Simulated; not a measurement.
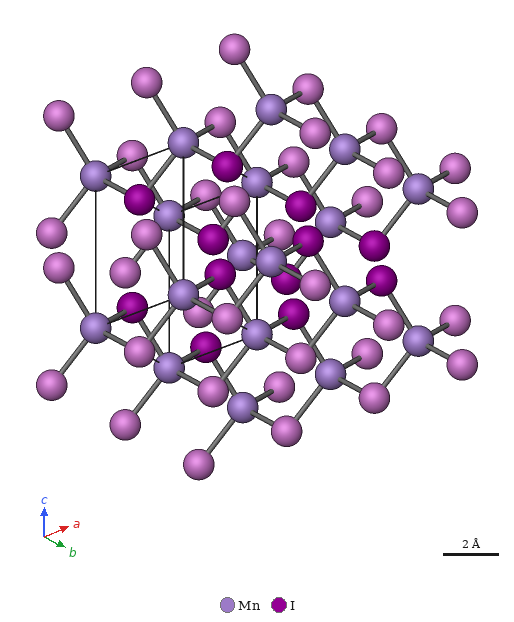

The structure (ball-and-stick view of the cell of the calculation, repeated 2 × 2 × 1, seen at an oblique angle; neighbours outside the cell are drawn fainter). An atom can appear more than once, as a periodic image.

## Single-point calculation, with input and output: MnI₂

The run: single-point calculation of MnI₂ (P-4m2, 3 atoms in the cell). Method and program: DFT, PBE, dispersion d3bj, plane waves, PAW, spin-polarised.

The structure was made by a generator, so it may or may not be a known phase. Figures and captions count atoms from 1; the log counts them from 0 in places.

Log
```
Engine: dft, x86_64-unknown-linux-gnu
Pseudopotentials: kind: paw
Pseudopotential: Mn, paw, valence charge 15, recommended cutoff 420 eV (normal), Mn.paw
Pseudopotential: I, paw, valence charge 17, recommended cutoff 420 eV (normal), I.paw
Functional definition: PBE
  parameter kappa = 0.804
  parameter beta = 0.06672455060314922
  exchange = pbe_x(kappa = kappa, mu = beta*pi^2/3)
  correlation = pbe_c(beta = beta)
Crystal: 3 atoms, lattice volume = 112.365 Å³
Basis set: ecut = 420 eV, 2177 PW (Γ), exchange–correlation on 60×60×90 points (8 copies of the dense FFT grid, shifted against one another)
Bands: 33, of which v1, the nominal top of the filled ones, is band 25 counted from 1 (24 counted from 0)
Symmetry: 1 space group operations
k-points: 76 of 144 (time reversal used)
Non-local potential: Mn, projectors of the file, l = 0: 3, l = 1: 2, l = 2: 3, l = 3: 1
Non-local potential: I, projectors of the file, l = 0: 2, l = 1: 2, l = 2: 2, l = 3: 2
PAW form: soft (Blöchl's): semilocal exchange-correlation on the pseudo side does not see the compensation charge
PAW one-centre angular grid: Mn, 590 points (default); XC on 64 Gauss nodes
PAW one-centre angular grid: I, 590 points (default); XC on 64 Gauss nodes
Initial density: superposition of atomic densities (chi_scale 0, normalization cell)
Starting moments: Σ|m| = 4.75 μB on 1 of 3 sites
Initial wavefunctions: pseudopotential atomic-orbital guess
Functional: x = pbe(κ = 0.804, μ = 0.2195149727645171), c = pbe(β = 0.06672455060314922)
iter 1 solved again at ethr=8.75e-4 eV; its pass at ethr=3.10e-3 eV (dr2=4.29e-1 eV) is discarded
SCF iter   1: F=—  HF=-18926.394369 eV  |F-HF|=—  |Δ(HF+E_count)|=         —  Δρ=1.41e-2 (↑1.41e-2 ↓9.17e-3)  dr2=4.30e-1  dr2_m=2.66e-2  M=5.000 μB ∫|m|=5.000 μB  β_m=0.30  ethr=8.75e-4  ⟨swp⟩=1.0  Hψ=29757  notcnv=0
Mixer restart at iter 1: flushing history
preconditioner: auto → Resta (q_TF=auto, 2.376 Å⁻¹)  ε∞=4.0  [insulator: Δε(μ)=1.275 eV  Ē_g=9.282 eV  σ=0.150 eV  W_gap=1.00  n_scr=28 (ndim 8)  ℏωp=16.1 eV  f_vac=0.090  D(μ)=0.00/eV (n_scr^D=0)  ε∞_Penn≈4.0]
spin=Collinear: Resta preconditioning applied to the charge; magnetization (m = ρ↑ − ρ↓) channel mixes plain (no charge-response kernel on spin).
SCF iter   2: F=—  HF=-18926.541928 eV  |F-HF|=—  |Δ(HF+E_count)|=   1.48e-1  Δρ=7.22e-3 (↑7.22e-3 ↓6.93e-3)  dr2=1.96e-1  dr2_m=6.54e-3  M=5.000 μB ∫|m|=5.000 μB  β_m=0.51  ethr=8.75e-4  ⟨swp⟩=2.0  Hψ=6854  notcnv=0
SCF iter   3: F=—  HF=-18926.716051 eV  |F-HF|=—  |Δ(HF+E_count)|=   1.74e-1  Δρ=3.76e-3 (↑1.81e-3 ↓3.76e-3)  dr2=3.60e-2  dr2_m=2.41e-3  M=5.000 μB ∫|m|=5.002 μB  β_m=0.65  ethr=3.99e-4  ⟨swp⟩=2.1  Hψ=7974  notcnv=0  defer=83
SCF iter   4: F=—  HF=-18926.744909 eV  |F-HF|=—  |Δ(HF+E_count)|=   2.89e-2  Δρ=2.01e-3 (↑2.01e-3 ↓7.18e-4)  dr2=2.78e-3  dr2_m=1.30e-3  M=5.000 μB ∫|m|=5.003 μB  β_m=0.77  ethr=7.34e-5  ⟨swp⟩=2.0  Hψ=9612  notcnv=0  defer=123
SCF iter   5: F=—  HF=-18926.745792 eV  |F-HF|=—  |Δ(HF+E_count)|=         —  Δρ=4.07e-4 (↑4.07e-4 ↓2.69e-4)  dr2=4.80e-4  dr2_m=9.26e-6  M=5.000 μB ∫|m|=5.003 μB  β_m=0.77  ethr=5.68e-6  ⟨swp⟩=2.0  Hψ=9455  notcnv=0  defer=123
Mixer restart at iter 5: flushing history
SCF iter   6: F=—  HF=-18926.746199 eV  |F-HF|=—  |Δ(HF+E_count)|=   4.07e-4  Δρ=2.46e-4 (↑2.46e-4 ↓1.11e-4)  dr2=1.49e-4  dr2_m=8.25e-6  M=5.000 μB ∫|m|=5.003 μB  β_m=0.72  ethr=9.80e-7  ⟨swp⟩=2.0  Hψ=8681  notcnv=0  defer=119
SCF iter   7: F=—  HF=-18926.746260 eV  |F-HF|=—  |Δ(HF+E_count)|=         —  Δρ=1.42e-4 (↑1.42e-4 ↓1.27e-4)  dr2=8.74e-5  dr2_m=6.49e-7  M=5.000 μB ∫|m|=5.003 μB  β_m=0.72  ethr=3.04e-7  ⟨swp⟩=2.0  Hψ=8574  notcnv=0  defer=123
Mixer restart at iter 7: flushing history
iteration 7: the input's own smearing fills from here on; a Gaussian of 0.15 eV has filled iterations ahead of it
SCF iter   8: F=—  HF=-18926.746316 eV  |F-HF|=—  |Δ(HF+E_count)|=   5.56e-5  S|Δr|=   5.91e-8  Δρ=1.41e-4 (↑1.41e-4 ↓1.08e-4)  dr2=7.49e-5  dr2_m=7.03e-7  M=5.000 μB ∫|m|=5.003 μB  β_m=0.60  ethr=1.78e-7  ⟨swp⟩=2.0  Hψ=8507  notcnv=0  defer=123
SCF iter   9: F=—  HF=-18926.746312 eV  |F-HF|=—  |Δ(HF+E_count)|=   3.75e-6  S|Δr|=   3.89e-8  Δρ=4.19e-5 (↑4.19e-5 ↓3.94e-5)  dr2=1.25e-5  dr2_m=3.69e-8  M=5.000 μB ∫|m|=5.003 μB  β_m=0.80  ethr=1.53e-7  ⟨swp⟩=2.0  Hψ=7081  notcnv=0  defer=123
SCF iter  10: F=—  HF=-18926.746338 eV  |F-HF|=—  |Δ(HF+E_count)|=   2.59e-5  S|Δr|=   2.06e-9  Δρ=7.37e-6 (↑7.37e-6 ↓7.23e-6)  dr2=5.27e-7  dr2_m=4.02e-10  M=5.000 μB ∫|m|=5.003 μB  β_m=0.83  ethr=2.54e-8  ⟨swp⟩=2.0  Hψ=6407  notcnv=0  defer=123
iter 11 met the thresholds in force, and the SCF goes on: an eigenvalue changes by 0.16 meV, over its tolerance of 0.07 meV (output.eigenvalues, Limitations)
SCF iter  11: F=-18926.746339 eV  HF=-18926.746339 eV  |F-HF|=3.29e-8  |Δ(HF+E_count)|=   1.30e-6  S|Δr|=  1.86e-11  Δρ=1.71e-6 (↑1.71e-6 ↓1.22e-6)  dr2=1.38e-8  dr2_m=2.52e-10  M=5.000 μB ∫|m|=5.004 μB  β_m=0.92  ethr=2.04e-10  ⟨swp⟩=7.7  Hψ=24276  notcnv=0
SCF iter  12: F=-18926.746339 eV  HF=-18926.746339 eV  |F-HF|=2.06e-9  |Δ(HF+E_count)|=   3.85e-8  S|Δr|=  1.37e-10  Δρ=3.88e-7 (↑3.65e-7 ↓3.88e-7)  dr2=9.70e-10  dr2_m=2.35e-12  M=5.000 μB ∫|m|=5.004 μB  ethr=2.82e-11  ⟨swp⟩=1.9  Hψ=12927  notcnv=0
SCF 1 converged in 12 iterations: F = -18926.746339 eV  dr2 = 9.70e-10
  greatest PAW one-centre occupation: 1.003 electrons in one spin orbital (limit 2), on the Mn atom at site 0 (counted from 0), in its partial waves of l = 1
```

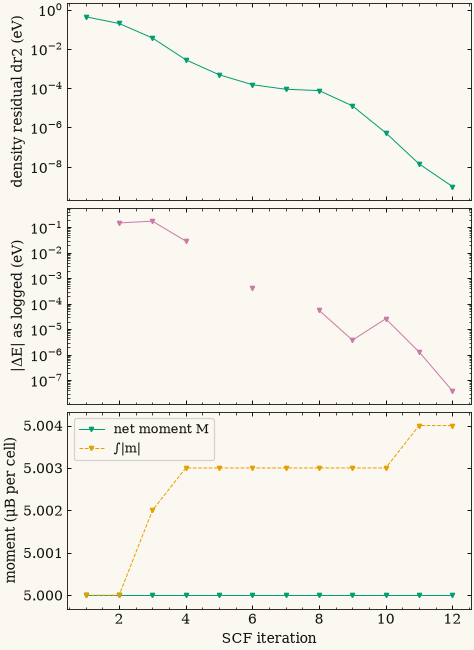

Convergence of the self-consistent field: density residual dr2, size of the energy change and magnetic moment against the SCF iteration. The residual falls at every step. The net moment stays at 5.0 μB per cell.

```
this state was not tested for a lower state beside it, because cold or Methfessel-Paxton smearing, or corrected tetrahedra, fill the levels in a way that the test cannot read (fill_not_monotonic; see scf.lower_state_search)
SCF converged after 12 iterations
an eigenvalue changed by more than its tolerance at an iteration that met the thresholds in force, so the SCF went on 1 time: the last check found none over its tolerance
Magnetization: 5.0000 μB (27.0000 up, 22.0000 down)
Absolute magnetization: 5.0040 μB (∫|ρ↑−ρ↓|, with the PAW one-centre terms)
Spin contamination: 0.0137 ħ² per cell (⟨S²⟩ above its minimum at these occupations)
Per-site moments (μB) at R_I (Å): [(4.3150184555723206, 1.1110821782276112), (0.0785217900142651, 1.1110821782276112), (0.07852178997555387, 1.1110821782276112)]
Free energy (F): -18926.746339 eV
F+E_penalty+E_count: -18926.746340 eV  (lagrangian_ev)
Harris-Foulkes:  -18926.746339 eV  (|F-HF|=2.06e-9)
Internal energy: -18926.746339 eV  (E = F + TS)
E sigma→0 (E₀):  -18926.746339 eV
Fermi energy:    6.138864 eV
Step filling:    the computed levels leave a gap of 1.1459 eV = 7.6 smearing widths at the electron count; against every level under it full and every level over it empty, smearing changes F+E_penalty+E_count by +1.83e-8 meV and its σ→0 estimate by -4.08e-7 meV
--- Per-component energies (eV) ---
  E_band       = -1159.879876
  E_kinetic    = 675.764831
  E_local      = -7144.389487  (includes V_loc(G=0)·N_el)
  E_nonlocal   = 71.780065
  E_hartree    = 3388.958223
  E_xc         = -365.807637
  E_vxc        = -397.264259  (∫ρ·V_xc dr)
  E_paw        = -10940.375785  (= ΣΔE_a)
  E_vpaw       = -1143.688133  (= ΣTr[D̂ρ^β])
  E_aug_tail   = -0.000048  (compensation charges beyond the density's cutoff)
  E_ewald      = -4611.782524
  E_disp       = -0.893977  (pairwise vdW)
  E_smearing   = 0.000000  (= −TS)
  E_closure    = -0.000000  (closes the sum)
  E_count      = -0.000000  (occupations off the electron count; not in F)
  Σ components = -18926.746339   (vs F -18926.746339, Δ=0.00e0)
--- Forces (eV/Å), atoms counted from 1 ---
  atom   1  Mn     0.00000000     0.00000001     0.00000003
  atom   2  I     -0.00000001    -0.00000000     0.00704470
  atom   3  I      0.00000000     0.00000001    -0.00704474
  max |Σ_I F_I| component: 2.07e-8 eV/Å
--- Stress (GPa, compression-positive) ---
       -0.021275       0.000000      -0.000000
        0.000000      -0.021275       0.000000
       -0.000000       0.000000      -0.002213
  P = ⅓ Tr σ = -0.0149 GPa (-0.149 kbar)
--- Band table (eV; the first three rows and the last of 152) ---
  k-point 0 ↑: bands = ["-75.9633", "-44.7342", "-44.7103", "-44.7103", "-39.1492", "-39.1492", "-39.1480", "-39.1476", "-39.0883", "-39.0881", "-39.0599", "-39.0599", "-39.0514", "-39.0511", "-7.3528", "-6.7349", "1.1740", "1.8427", "1.8427", "2.1652", "2.9278", "2.9960", "3.7022", "3.7022", "5.1626", "5.4792", "5.4792", "7.9034", "9.1433", "10.7388", "11.9342", "11.9342", "12.5203"]
  k-point 1 ↑: bands = ["-75.9633", "-44.7342", "-44.7103", "-44.7103", "-39.1492", "-39.1492", "-39.1480", "-39.1476", "-39.0883", "-39.0881", "-39.0599", "-39.0599", "-39.0514", "-39.0511", "-7.2712", "-6.8344", "1.3436", "1.8201", "1.8201", "2.0612", "2.9279", "3.0573", "3.8427", "3.8427", "4.7335", "5.2904", "5.2904", "8.5648", "9.3529", "10.9879", "11.9827", "12.2793", "12.2793"]
  k-point 2 ↑: bands = ["-75.9633", "-44.7342", "-44.7103", "-44.7103", "-39.1492", "-39.1492", "-39.1480", "-39.1476", "-39.0882", "-39.0881", "-39.0599", "-39.0599", "-39.0514", "-39.0512", "-7.0838", "-7.0395", "1.6474", "1.7987", "1.7987", "1.8264", "2.9279", "3.1321", "4.0216", "4.0216", "4.3736", "5.0655", "5.0655", "9.3456", "9.4733", "11.3848", "11.6589", "12.5734", "12.7244"]
  k-point 75 ↓: bands = ["-71.2826", "-40.1404", "-40.1220", "-40.1220", "-39.1376", "-39.1338", "-39.1338", "-39.1330", "-39.0694", "-39.0694", "-39.0397", "-39.0394", "-39.0275", "-39.0275", "-6.5561", "-6.5561", "1.6483", "2.0246", "2.9253", "3.1199", "3.1575", "3.1575", "6.7057", "6.7057", "7.0311", "7.0862", "7.3774", "11.4143", "11.4143", "11.7773", "12.7464", "13.1779", "13.1779"]
```

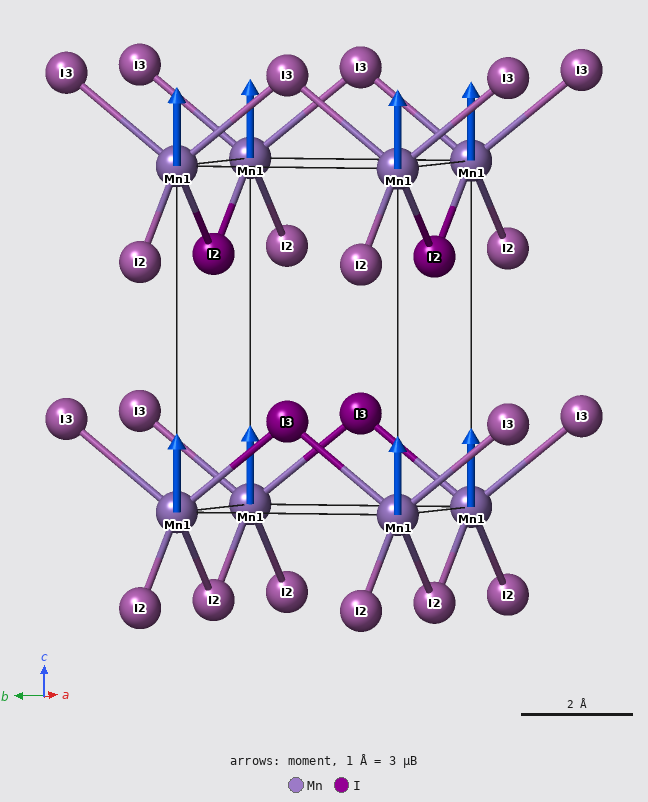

Magnetic moments of the sites as blue arrows (ball-and-stick view of the cell of the calculation, seen at an oblique angle; neighbours outside the cell are drawn fainter; atoms are numbered from 1 in the order of the input); small moments hardly show. The run is collinear, so the axis drawn is arbitrary. Site moments: Mn1 (4.32 μB); I2, I3 (0.08 μB). They are counted near the atoms and needn't add up to the moment of the cell.

This output came from the following input.

The input
```yaml
crystal:
  lattice:
    - [4.2263744687, 0.0, 0.0]
    - [0.0, 4.2263744687, 0.0]
    - [0.0, 0.0, 6.2906558714]
  atoms:
    - { symbol: Mn, position: [0.0, 0.0, 0.0], spin: 4.75 }
    - { symbol: I, position: [0.5, 0.0, 0.7344956031] }
    - { symbol: I, position: [0.0, 0.5, 0.2655043969] }
  symmetry: { detect: false }
basis:
  ecutwfc: 420
kpoints:
  mp_grid: { grid: [6, 6, 4] }
hamiltonian:
  xc: pbe
  dispersion: d3bj
scf:
  occupations: { method: cold, width: 0.15 }
  initial_density: { chi_scale: 0.0 }
output:
  forces: true
  eigenvalues: true
  stress: true
magnetization:
  spin_polarized: true
```

Command:
```bash
dft run input.yaml --threads 1 --pin off --max-ram 2560MiB --backend cpu --events-out ev --progress --plain --runs-dir out
```

Key numbers

```json
{"quantity": "outcome", "value": "converged"}
{"quantity": "space group (tolerance 0.01 Å)", "value": "P-4m2 (115)"}
{"quantity": "electrons treated", "value": "49"}
{"quantity": "free energy", "value": "−18926.7463 eV"}
{"quantity": "Fermi energy", "value": "6.139 eV"}
{"quantity": "gap on the k-point mesh", "value": "1.15 eV"}
{"quantity": "net moment of the cell", "value": "5.00 μB"}
{"quantity": "integrated absolute moment", "value": "5.00 μB"}
{"quantity": "pressure", "value": "−0.01 GPa"}
{"quantity": "largest force (length of the vector)", "value": "0.007 eV/Å"}
{"quantity": "hardware", "value": "1 thread of Intel Xeon @ 2.70GHz, 189 GiB of memory available, shared host"}
{"quantity": "wall time", "value": "80 s"}
{"quantity": "peak memory", "value": "0.67 GiB"}
```

Notes

Settings chosen away from the usual ones: crystal.symmetry set to {"detect": false}; scf.initial_density.chi_scale set to 0.0; scf.occupations.method set to cold (from gaussian); scf.occupations.width set to 0.15 (from 0.02). The program warns: the state was not tested for a lower one.
